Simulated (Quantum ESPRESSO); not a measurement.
# Angle-resolved view of bilayer T-SnS2, part 10 of 12

Wanted: the bands by layer, the work function or ionisation potential, and valence spectra of bilayer T-SnS2.

Quantum ESPRESSO 7.5; DFT, PBEsol, plane waves, ultrasoft GBRV pseudopotentials, scalar-relativistic (the session's first sound run).

So far. Step 10 (With spin–orbit coupling): On this path the gap is indirect, 1.34 eV, with the valence top between K and Γ and the conduction bottom at M. The least direct gap is 1.59 eV. Step 11 (Before relaxation: self-consistent run): Between step 4 and this run (another cell) the value for the gap on the k-mesh moves from 1.35 eV to 1.46 eV.

### Step 14. Before relaxation: bands

The bands are solved at chosen points on the fixed potential, and their plane-wave coefficients give each state's share by layer.

Contents of bands.in:

```
&control
  calculation = 'bands'
  prefix = 'pes'
  outdir = './tmp'
  pseudo_dir = './pp'
  verbosity = 'high'
/
&system
  ibrav = 0
  nat = 6
  ntyp = 2
  ecutwfc = 40.0
  ecutrho = 200.0
  occupations = 'smearing'
  nbnd = 34
  smearing = 'fd'
  degauss = 0.00147
/
&electrons
  conv_thr = 6e-09
  mixing_beta = 0.3
  electron_maxstep = 120
  mixing_mode = 'local-TF'
  diago_full_acc = .true.
/
ATOMIC_SPECIES
S 32.0600 s_pbesol_v1.4.uspp.F.UPF
Sn 118.7100 sn_pbesol_v1.4.uspp.F.UPF
CELL_PARAMETERS angstrom
 3.675846880 0.000000000 0.000000000
 -1.837923440 3.183376779 0.000000000
 0.000000000 0.000000000 24.091538592
ATOMIC_POSITIONS crystal
S 0.333333333 0.666666667 0.688687380
Sn 0.666666667 0.333333333 0.628049572
S 0.000000000 0.000000000 0.567397315
S 0.666666667 0.333333333 0.432602685
Sn 0.333333333 0.666666667 0.371964877
S 0.000000000 0.000000000 0.311312620
K_POINTS crystal
48
 0.33333333 0.33333333 0.00000000 1
 0.31666667 0.31666667 0.00000000 1
 0.30000000 0.30000000 0.00000000 1
 0.28333333 0.28333333 0.00000000 1
 0.26666667 0.26666667 0.00000000 1
 0.25000000 0.25000000 0.00000000 1
 ! [... 40 more points ...]
 0.36666667 0.26666667 0.00000000 1
 0.35000000 0.30000000 0.00000000 1
```

Command:

```sh
> OMP_NUM_THREADS=1 mpirun -n 8 pw.x -nk 8 -in bands.in > bands.out
```

Log:

```text
[banner, memory and clock lines left out]
Program PWSCF v.7.5 starts

          URL

     Atomic positions and unit cell read from directory:
     ./tmp/pes.save/

     Message from routine setup:
     using ibrav=0 with symmetry is DISCOURAGED, use correct ibrav instead

     G-vector sticks info

     bravais-lattice index     =            0
     lattice parameter (alat)  =       6.9463  a.u.
     unit-cell volume          =    1902.4208 (a.u.)^3
     number of atoms/cell      =            6
     number of atomic types    =            2
     number of electrons       =        52.00
     number of Kohn-Sham states=           34
     kinetic-energy cutoff     =      40.0000  Ry
     charge density cutoff     =     200.0000  Ry
     Exchange-correlation= SLA  PW   PSX  PSC
                           (   1   4  10   8   0   0   0)

     celldm(1)=   6.946344  celldm(2)=   0.000000  celldm(3)=   0.000000
     celldm(4)=   0.000000  celldm(5)=   0.000000  celldm(6)=   0.000000

     crystal axes: (cart. coord. in units of alat)
               a(1) = (   1.000000   0.000000   0.000000 )
               a(2) = (  -0.500000   0.866025   0.000000 )
               a(3) = (   0.000000   0.000000   6.554010 )

     reciprocal axes: (cart. coord. in units 2 pi/alat)
               b(1) = (  1.000000  0.577350 -0.000000 )
               b(2) = (  0.000000  1.154701  0.000000 )
               b(3) = (  0.000000 -0.000000  0.152578 )

     PseudoPot. # 1 for S  read from file:
     ./pp/s_pbesol_v1.4.uspp.F.UPF
     Pseudo is Ultrasoft + core correction, Zval =  6.0
     Generated by new atomic code, or converted to UPF format
     Using radial grid of  907 points,  6 beta functions with:
                l(1) =   0
                l(2) =   0
                l(3) =   1
                l(4) =   1
                l(5) =   2
                l(6) =   2
     Q(r) pseudized with  8 coefficients,  rinner =    1.300   1.300   1.300
                                                       1.300   1.300

     PseudoPot. # 2 for Sn read from file:
     ./pp/sn_pbesol_v1.4.uspp.F.UPF
     Pseudo is Ultrasoft + core correction, Zval = 14.0
     Generated by new atomic code, or converted to UPF format
     Using radial grid of  891 points,  6 beta functions with:
                l(1) =   0
                l(2) =   0
                l(3) =   1
                l(4) =   1
                l(5) =   2
                l(6) =   2
     Q(r) pseudized with  8 coefficients,  rinner =    1.350   1.350   1.350
                                                       1.350   1.350

     atomic species   valence    mass     pseudopotential
     S                 6.00    32.06000     S ( 1.00)
     Sn               14.00   118.71000     Sn( 1.00)

      6 Sym. Ops. (no inversion) found

                                    s                        frac. trans.

      isym =  1     identity

 cryst.   s( 1) = (     1          0          0      )
                  (     0          1          0      )
                  (     0          0          1      )

 cart.    s( 1) = (  1.0000000  0.0000000  0.0000000 )
                  (  0.0000000  1.0000000  0.0000000 )
                  (  0.0000000  0.0000000  1.0000000 )

      isym =  2     120 deg rotation - cryst. axis [0,0,1]

 cryst.   s( 2) = (     0          1          0      )
                  (    -1         -1          0      )
                  (     0          0          1      )

 cart.    s( 2) = ( -0.5000000 -0.8660254  0.0000000 )
                  (  0.8660254 -0.5000000  0.0000000 )
                  (  0.0000000  0.0000000  1.0000000 )

      isym =  3     120 deg rotation - cryst. axis [0,0,-1]

 cryst.   s( 3) = (    -1         -1          0      )
                  (     1          0          0      )
                  (     0          0          1      )

 cart.    s( 3) = ( -0.5000000  0.8660254  0.0000000 )
                  ( -0.8660254 -0.5000000  0.0000000 )
                  (  0.0000000  0.0000000  1.0000000 )

      isym =  4     inv. 180 deg rotation - cart. axis [1,0,0]

 cryst.   s( 4) = (    -1          0          0      )
                  (     1          1          0      )
                  (     0          0          1      )

 cart.    s( 4) = ( -1.0000000  0.0000000  0.0000000 )
                  (  0.0000000  1.0000000  0.0000000 )
                  (  0.0000000  0.0000000  1.0000000 )

      isym =  5     inv. 180 deg rotation - cryst. axis [0,1,0]

 cryst.   s( 5) = (     1          1          0      )
                  (     0         -1          0      )
                  (     0          0          1      )

 cart.    s( 5) = (  0.5000000  0.8660254  0.0000000 )
                  (  0.8660254 -0.5000000  0.0000000 )
                  (  0.0000000  0.0000000  1.0000000 )

      isym =  6     inv. 180 deg rotation - cryst. axis [1,1,0]

 cryst.   s( 6) = (     0         -1          0      )
                  (    -1          0          0      )
                  (     0          0          1      )

 cart.    s( 6) = (  0.5000000 -0.8660254  0.0000000 )
                  ( -0.8660254 -0.5000000  0.0000000 )
                  (  0.0000000  0.0000000  1.0000000 )

   Cartesian axes

     site n.     atom                  positions (alat units)
         1        S      tau(   1) = (  -0.0000000   0.5773503   4.5136642  )
         2        Sn     tau(   2) = (   0.5000000   0.2886751   4.1162434  )
         3        S      tau(   3) = (   0.0000000   0.0000000   3.7187279  )
         4        S      tau(   4) = (   0.5000000   0.2886751   2.8352825  )
         5        Sn     tau(   5) = (  -0.0000000   0.5773503   2.4378617  )
         6        S      tau(   6) = (   0.0000000   0.0000000   2.0403461  )

   Crystallographic axes

     site n.     atom                  positions (cryst. coord.)
         1        S      tau(   1) = (  0.3333333  0.6666667  0.6886874  )
         2        Sn     tau(   2) = (  0.6666667  0.3333333  0.6280496  )
         3        S      tau(   3) = (  0.0000000  0.0000000  0.5673973  )
         4        S      tau(   4) = (  0.6666667  0.3333333  0.4326027  )
         5        Sn     tau(   5) = (  0.3333333  0.6666667  0.3719649  )
         6        S      tau(   6) = (  0.0000000  0.0000000  0.3113126  )

     number of k points=    48  Fermi-Dirac smearing, width (Ry)=  0.0015
                       cart. coord. in units 2pi/alat
        k(    1) = (   0.3333333   0.5773503   0.0000000), wk =   0.0416667
        k(    2) = (   0.3166667   0.5484828   0.0000000), wk =   0.0416667
        k(    3) = (   0.3000000   0.5196152   0.0000000), wk =   0.0416667
        k(    4) = (   0.2833333   0.4907477   0.0000000), wk =   0.0416667
        k(    5) = (   0.2666667   0.4618802   0.0000000), wk =   0.0416667
        k(    6) = (   0.2500000   0.4330127   0.0000000), wk =   0.0416667
        k(    7) = (   0.2333333   0.4041452   0.0000000), wk =   0.0416667
        k(    8) = (   0.2166667   0.3752777   0.0000000), wk =   0.0416667
        k(    9) = (   0.2000000   0.3464102   0.0000000), wk =   0.0416667
        k(   10) = (   0.1833333   0.3175426   0.0000000), wk =   0.0416667
        k(   11) = (   0.1666667   0.2886751   0.0000000), wk =   0.0416667
        k(   12) = (   0.1500000   0.2598076   0.0000000), wk =   0.0416667
        k(   13) = (   0.1333333   0.2309401   0.0000000), wk =   0.0416667
        k(   14) = (   0.1166667   0.2020726   0.0000000), wk =   0.0416667
        k(   15) = (   0.1000000   0.1732051   0.0000000), wk =   0.0416667
        k(   16) = (   0.0833333   0.1443376   0.0000000), wk =   0.0416667
[...]
cryst. coord.
[...]
k(   41) = (   0.4666667   0.0666667   0.0000000), wk =   0.0416667
        k(   42) = (   0.4500000   0.1000000   0.0000000), wk =   0.0416667
        k(   43) = (   0.4333333   0.1333333   0.0000000), wk =   0.0416667
        k(   44) = (   0.4166667   0.1666667   0.0000000), wk =   0.0416667
        k(   45) = (   0.4000000   0.2000000   0.0000000), wk =   0.0416667
        k(   46) = (   0.3833333   0.2333333   0.0000000), wk =   0.0416667
        k(   47) = (   0.3666667   0.2666667   0.0000000), wk =   0.0416667
        k(   48) = (   0.3500000   0.3000000   0.0000000), wk =   0.0416667

     Dense  grid:    90913 G-vectors     FFT dimensions: (  32,  32, 216)

     Smooth grid:    64707 G-vectors     FFT dimensions: (  27,  27, 192)

     Dynamical RAM for                 wfc:       4.22 MB

     Dynamical RAM for     wfc (w. buffer):       4.22 MB

     Dynamical RAM for           str. fact:       2.77 MB

     Dynamical RAM for           local pot:       0.00 MB

     Dynamical RAM for          nlocal pot:      13.39 MB

     Dynamical RAM for                qrad:       2.27 MB

     Dynamical RAM for          rho,v,vnew:       9.22 MB

     Dynamical RAM for           G-vectors:       5.70 MB

     Dynamical RAM for          h,s,v(r/c):       0.21 MB

     Dynamical RAM for          <psi|beta>:       0.06 MB

     Dynamical RAM for                 psi:       8.43 MB

     Dynamical RAM for                hpsi:       8.43 MB

     Dynamical RAM for                spsi:       8.43 MB

     Dynamical RAM for      wfcinit/wfcrot:       8.46 MB

     Dynamical RAM for           addusdens:      34.16 MB

     The potential is recalculated from file :
     ./tmp/pes.save/charge-density

     negative rho (up, down):  5.168E-05 0.000E+00
     Starting wfcs are   34 randomized atomic wfcs

     Band Structure Calculation
     Davidson diagonalization with overlap

     Computing kpt #:     1  of     6 on this pool

     Computing kpt #:     2  of     6 on this pool

     Computing kpt #:     3  of     6 on this pool

     Computing kpt #:     4  of     6 on this pool

     Computing kpt #:     5  of     6 on this pool

     Computing kpt #:     6  of     6 on this pool

     ethr =  1.15E-11,  avg # of iterations = 67.1

     End of band structure calculation

          k = 0.3333 0.5774 0.0000 (  8157 PWs)   bands (ev):

   -21.2189 -21.2188 -21.2127 -21.2126 -21.1263 -21.1263 -21.1201 -21.1201
   -21.1054 -21.0991 -11.5878 -11.5833 -11.5782 -11.5723  -7.5109  -7.5049
    -4.1852  -4.1184  -4.1105  -4.0273  -3.6627  -3.6614  -1.2922  -1.1344
    -1.1169  -0.9418   2.1951   2.2185   5.3977   5.6288   5.6645   6.0520
     7.0322   7.0410

          k = 0.3167 0.5485 0.0000 (  8143 PWs)   bands (ev):

   -21.2254 -21.2192 -21.2121 -21.2059 -21.1305 -21.1243 -21.1228 -21.1166
   -21.1048 -21.0986 -11.6678 -11.6567 -11.5185 -11.5127  -7.4971  -7.4894
    -4.2388  -4.1264  -4.1015  -4.0409  -3.6178  -3.5614  -1.3388  -1.1278
    -1.0969  -0.9260   2.1903   2.2180   5.3609   5.6146   5.7028   6.0473
     6.9879   6.9996

          k = 0.3000 0.5196 0.0000 (  8143 PWs)   bands (ev):

   -21.2311 -21.2249 -21.2058 -21.1996 -21.1343 -21.1281 -21.1214 -21.1152
   -21.1030 -21.0968 -11.7784 -11.7608 -11.4677 -11.4560  -7.4517  -7.4397
    -4.3387  -4.2021  -4.0531  -3.9945  -3.4655  -3.3977  -1.4305  -1.1700
    -1.0158  -0.8868   2.1802   2.2223   5.2653   5.6192   5.7502   6.0442
     6.8827   6.8959

          k = 0.2833 0.4907 0.0000 (  8149 PWs)   bands (ev):

   -21.2357 -21.2295 -21.2001 -21.1938 -21.1377 -21.1315 -21.1216 -21.1154
   -21.1006 -21.0944 -11.9127 -11.8890 -11.4318 -11.4123  -7.3710  -7.3541
    -4.4152  -4.2846  -3.9628  -3.9204  -3.2758  -3.2079  -1.5259  -1.2291
    -0.9266  -0.8425   2.1728   2.2332   5.1599   5.5877   5.8137   6.0491
     6.7457   6.7628

          k = 0.2667 0.4619 0.0000 (  8183 PWs)   bands (ev):

[...]
6.5984   6.6188

          k = 0.2500 0.4330 0.0000 (  8165 PWs)   bands (ev):

[...]
6.4532   6.4753

          k = 0.2333 0.4041 0.0000 (  8171 PWs)   bands (ev):

[...]
6.3125   6.3483

          k = 0.2167 0.3753 0.0000 (  8177 PWs)   bands (ev):

[...]
6.1722   6.2602

          k = 0.2000 0.3464 0.0000 (  8165 PWs)   bands (ev):

[...]
6.0357   6.2085

          k = 0.1833 0.3175 0.0000 (  8157 PWs)   bands (ev):

[...]
5.9131   6.1652

          k = 0.1667 0.2887 0.0000 (  8137 PWs)   bands (ev):

[...]
5.8205   6.1109

          k = 0.1500 0.2598 0.0000 (  8111 PWs)   bands (ev):

[...]
5.7659   6.0342

          k = 0.1333 0.2309 0.0000 (  8105 PWs)   bands (ev):

[...]
5.7299   5.9244

          k = 0.1167 0.2021 0.0000 (  8099 PWs)   bands (ev):

[...]
5.6720   5.7738

          k = 0.1000 0.1732 0.0000 (  8087 PWs)   bands (ev):

[...]
k = 0.0833 0.1443 0.0000 (  8079 PWs)   bands (ev):

[...]
k = 0.4667 0.3464 0.0000 (  8113 PWs)   bands (ev):

[...]
5.9217   6.0913

          k = 0.4500 0.3753 0.0000 (  8117 PWs)   bands (ev):

[...]
5.9098   6.1337

          k = 0.4333 0.4041 0.0000 (  8155 PWs)   bands (ev):

[...]
5.8982   6.2119

          k = 0.4167 0.4330 0.0000 (  8145 PWs)   bands (ev):

[...]
6.0960   6.2745

          k = 0.4000 0.4619 0.0000 (  8155 PWs)   bands (ev):

[...]
6.3421   6.3861

          k = 0.3833 0.4907 0.0000 (  8151 PWs)   bands (ev):

[...]
6.5713   6.6212

          k = 0.3667 0.5196 0.0000 (  8127 PWs)   bands (ev):

   -21.2333 -21.2271 -21.2041 -21.1978 -21.1368 -21.1306 -21.1173 -21.1111
   -21.1042 -21.0979 -11.7337 -11.7200 -11.4960 -11.4849  -7.4689  -7.4615
    -4.3087  -4.2749  -4.0602  -3.9903  -3.4678  -3.3591  -1.3716  -1.1885
    -1.0147  -0.9122   2.1632   2.1821   5.3631   5.5245   5.7510   6.0137
     6.8023   6.8512

          k = 0.3500 0.5485 0.0000 (  8137 PWs)   bands (ev):

   -21.2259 -21.2197 -21.2116 -21.2054 -21.1312 -21.1250 -21.1219 -21.1157
   -21.1050 -21.0988 -11.6569 -11.6474 -11.5269 -11.5209  -7.4991  -7.4923
    -4.2065  -4.1831  -4.0949  -4.0305  -3.6260  -3.5466  -1.3255  -1.1521
    -1.0786  -0.9312   2.1888   2.2122   5.3812   5.5825   5.7159   6.0429
     6.9724   6.9963

     XML data file, pseudopotentials, collected wavefunctions

                                        0.00s GPU  (     388 calls)
```

Elapsed: 42 s, on 8 MPI ranks of Arm Neoverse V2, shared host; 5.6 min of CPU time.

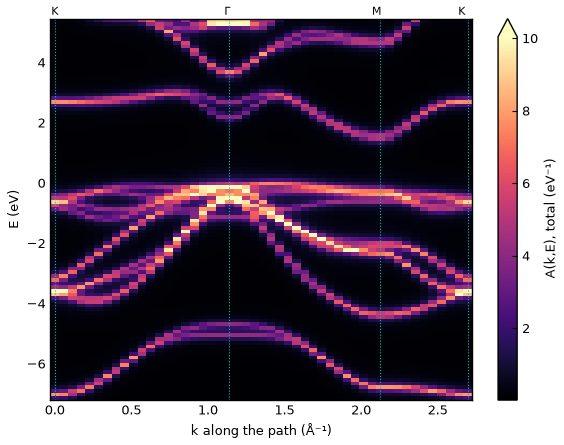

A(k,E), total over k along the path and E. Zero: valence-band maximum.

Peaks of A(k,E) at the labelled points: for each region the eleven nearest the zero at most, each over 6 % of that point's highest, and the highest may be left out; weight and spread sum the levels within three half widths or 0.3 eV, so near peaks share levels. Peaks of the spectral function, the first 40 of 77 rows:

```csv
point,weight on,E (eV),A (1/eV),weight near the peak,rms spread of levels (eV)
K,total,-7.02,7.852,2,0.003
K,total,-3.62,12.26,4,0.056
K,total,-3.16,8.457,2,0.001
K,total,-0.78,5.83,3,0.079
K,total,-0.62,9.186,4,0.124
K,total,-0.46,5.548,3,0.087
K,total,2.7,7.794,2,0.012
K,top,-7.02,2.899,0.732,0
K,top,-3.62,3.685,1.3,0.062
K,top,-3.16,2.311,0.539,0
K,top,-0.62,3,1.17,0.115
K,top,2.72,2.445,0.615,0.002
K,middle,-7.02,0.119,0.03,0.003
K,middle,-3.62,1.052,0.339,0.054
K,middle,-3.16,0.476,0.109,0.001
K,middle,-0.78,1.063,0.522,0.078
K,middle,-0.64,1.55,0.663,0.122
K,middle,-0.46,0.818,0.475,0.087
K,middle,2.7,0.915,0.235,0.012
Γ,total,-5.06,4.169,1,0
Γ,total,-4.7,4.182,1,0
Γ,total,-1.14,4.383,1,0
Γ,total,-0.52,17.37,5,0.048
Γ,total,-0.14,16.1,5,0.112
Γ,total,2.18,4.122,1,0
Γ,total,2.68,4.138,1,0
Γ,total,3.66,7.502,2,0.02
Γ,total,5.34,14.91,4,0.019
Γ,top,-5.06,1.336,0.32,0
Γ,top,-4.7,1.426,0.342,0
Γ,top,-1.14,1.284,0.293,0
Γ,top,-0.52,4.988,1.457,0.05
Γ,top,-0.14,4.572,1.441,0.114
Γ,top,2.18,1.351,0.328,0
Γ,top,2.68,1.345,0.325,0
Γ,top,3.66,2.336,0.619,0.02
Γ,top,5.32,5.442,1.449,0.019
Γ,middle,-5.06,0.838,0.205,0
Γ,middle,-4.7,0.568,0.133,0
Γ,middle,-1.14,0.976,0.24,0
```

Levels are drawn here with a half width of 0.08 eV, so heights of A(k,E) don't compare between steps with other widths.

[end of part 10 of 12]

[Logs are printed without paths, hosts, clocks, repeated set-up lines and the standing remarks that a program may print on its own settings, such as how far it seeks lower states.]

[Hosts, paths, dates, database ids (printed as entryN), source tags and the programs' standing remarks are cut or masked in the printed files.]

[Maps of the electrostatic potential energy from the unnamed code leave out the sawtooth potential of an applied field or a dipole correction, so their vacuum need not be flat; work functions include it.]
